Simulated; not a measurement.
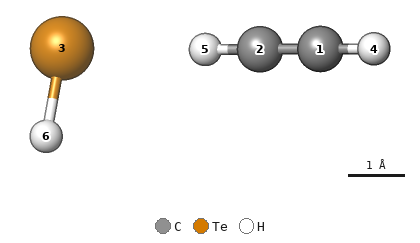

The input geometry (ball-and-stick view, seen at a tilt; atoms are numbered from 1 in the order of the input). Bond lengths as drawn: C–C 1.20 Å, C–H 1.06 to 1.09 Å and H–Te 1.67 Å.

# Run report: C2H3Te (charge −1), single-point calculation

C2H3Te, charge −1, computed with RKS B3LYP-D4/def2-TZVPPD.

The geometry comes from this level: PBE0-D4/def2-TZVPD.

## Input file
```yaml
crystal:
  periodic: [false, false, false]
  atoms:
    - {symbol: C, position_ang: [-1.099425, -0.653367, -1.725135]}
    - {symbol: C, position_ang: [-0.523634, -0.417230, -0.697254]}
    - {symbol: Te, position_ang: [1.356978, 0.327919, 2.690147]}
    - {symbol: H, position_ang: [-1.609000, -0.861889, -2.635316]}
    - {symbol: H, position_ang: [-0.002930, -0.204191, 0.232861]}
    - {symbol: H, position_ang: [1.878010, 1.808759, 2.134696]}
basis:
  gaussian: {orbitals: "def2-TZVPPD.json"}
total_charge: -1
hamiltonian: {xc: {name: B3LYP}, dispersion: d4}
```

Machine: 2 threads of Arm Neoverse V2, 23 GiB of memory available, shared host.

Launched with:
```bash
dft run in.yaml --threads 2 --pin off --events-out ev --progress --plain --max-ram 4352MiB
```

## Log
```
Functional definition: B3LYP
  name "B3LYP"
  cite "Stephens, Devlin, Chabalowski & Frisch, J. Phys. Chem. 98, 11623 (1994) doi:10.1021/j100096a001"
  cite "Becke, Phys. Rev. A 38, 3098 (1988) doi:10.1103/PhysRevA.38.3098"
  cite "Lee, Yang & Parr, Phys. Rev. B 37, 785 (1988) doi:10.1103/PhysRevB.37.785"
  cite "Vosko, Wilk & Nusair, Can. J. Phys. 58, 1200 (1980) doi:10.1139/p80-159"
  parameter a0 = 0.2
  parameter ax = 0.72
  parameter ac = 0.81
  exchange = (1 - a0 - ax)*slater_x + ax*b88_x + a0*exact_x
  correlation = (1 - ac)*vwn_rpa_c + ac*lyp_c
1002 factors; their error is unknown
mean field evaluation 1: about -9417.0376 eV, gradient 2.8e1 eV
mean field evaluation 2: about -9416.8703 eV, gradient 2.9e1 eV
mean field evaluation 4: about -9418.9649 eV, gradient 3.3e0 eV
mean field evaluation 8: about -9418.9902 eV, gradient 1.8e-2 eV
mean field evaluation 16: about -9419.1226 eV, gradient 2.9e-4 eV
mean field -9419.12255898 eV, -346.1463695320 hartree, gradient 1.1e-5 eV, S^2 0.000000; 0 other end points of the search recorded, 0 dependent functions left out
reference -9419.12282242 eV, -346.1463792132 hartree; 20, 20 occupied and 164, 164 virtual orbitals, 1002 factors
Total energy: -9419.26386827 eV, -346.1515625526 hartree
```

## Summary

- outcome: converged
- total energy: −9419.2639 eV
- mean-field energy: −9419.1228 eV
- dispersion energy: −0.1410 eV
- SCF solution under orbital rotations: stable
- wall time: 2.9 s (CPU time 5.5 s)
- peak memory: 0.33 GiB
